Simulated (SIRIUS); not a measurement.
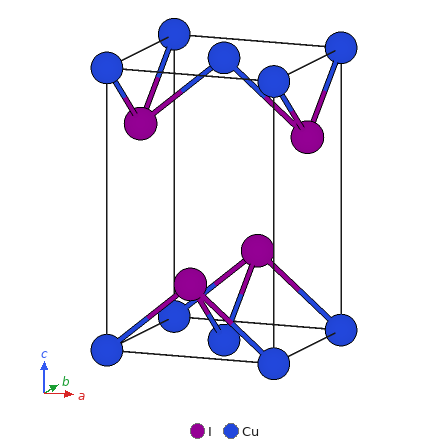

System: CuI, space group P4/nmm (No. 129). The picture shows the conventional cell.

The given structure:
```cif
data_structure
_symmetry_space_group_name_H-M 'P 1'
_symmetry_Int_Tables_number 1
_cell_length_a 4.0902
_cell_length_b 4.0902
_cell_length_c 6.5515
_cell_angle_alpha 90.000
_cell_angle_beta 90.000
_cell_angle_gamma 90.000
_cell_volume 109.60
loop_
_atom_site_label
_atom_site_type_symbol
_atom_site_fract_x
_atom_site_fract_y
_atom_site_fract_z
_atom_site_occupancy
I1 I 0.00000 0.50000 0.74303 1
I2 I 0.50000 0.00000 0.25697 1
Cu1 Cu 0.00000 0.00000 0.00000 1
Cu2 Cu 0.50000 0.50000 0.00000 1
```

Computed with SIRIUS 7.12.0: all-electron LAPW DFT, no spin polarisation; energies at scaled volumes of the given cell, shape and fractions fixed, counted from the fit's minimum, third-order Birch-Murnaghan fit. Level: PBEsol.

| setting | value |
| --- | --- |
| k mesh | 7×7×4 |
| occupations | Fermi–Dirac |
| smearing width | 0.05 eV |
| potentials | all electron FP LAPW |
| program settings | basis apw+lo standard, gk cutoff 3.76 1/bohr, pw cutoff 20 1/bohr |

Describe the result: the energy against volume. The volume takes the values 25.76, 26.30, 26.85, 27.40, 27.95, 28.50, 29.05 Å³/atom.

A third-order Birch–Murnaghan fit gives V0 = 26.41 Å³/atom, B0 = 50.1 GPa and B′ = 5.3. The energy is 2.62 meV/atom at volume 25.76 Å³/atom and 33.77 meV/atom at 29.05 Å³/atom; the lowest computed point is at volume 26.30 Å³/atom (0.07 meV/atom), and no other minimum shows.

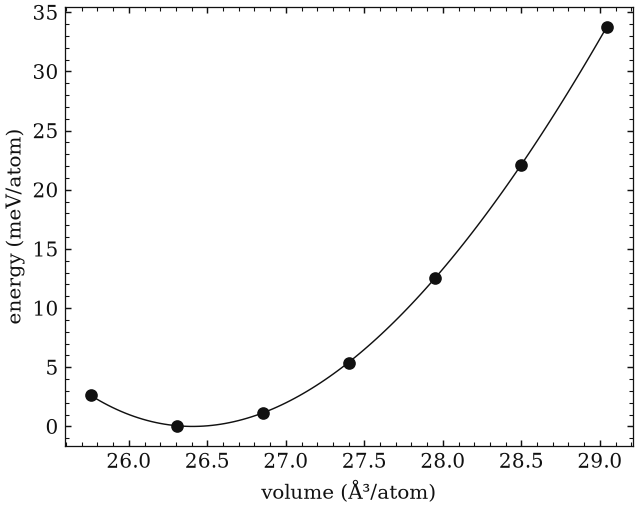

Limits of the calculation: shape and atomic fractions are frozen while scaling, which makes layered, chain and framework solids too stiff.

Run time: the PBEsol equation of state behind this (4 atoms in its input) took 33 min of wall time on 2 threads of Arm Neoverse V1. The host was shared with other jobs, which can slow a run.
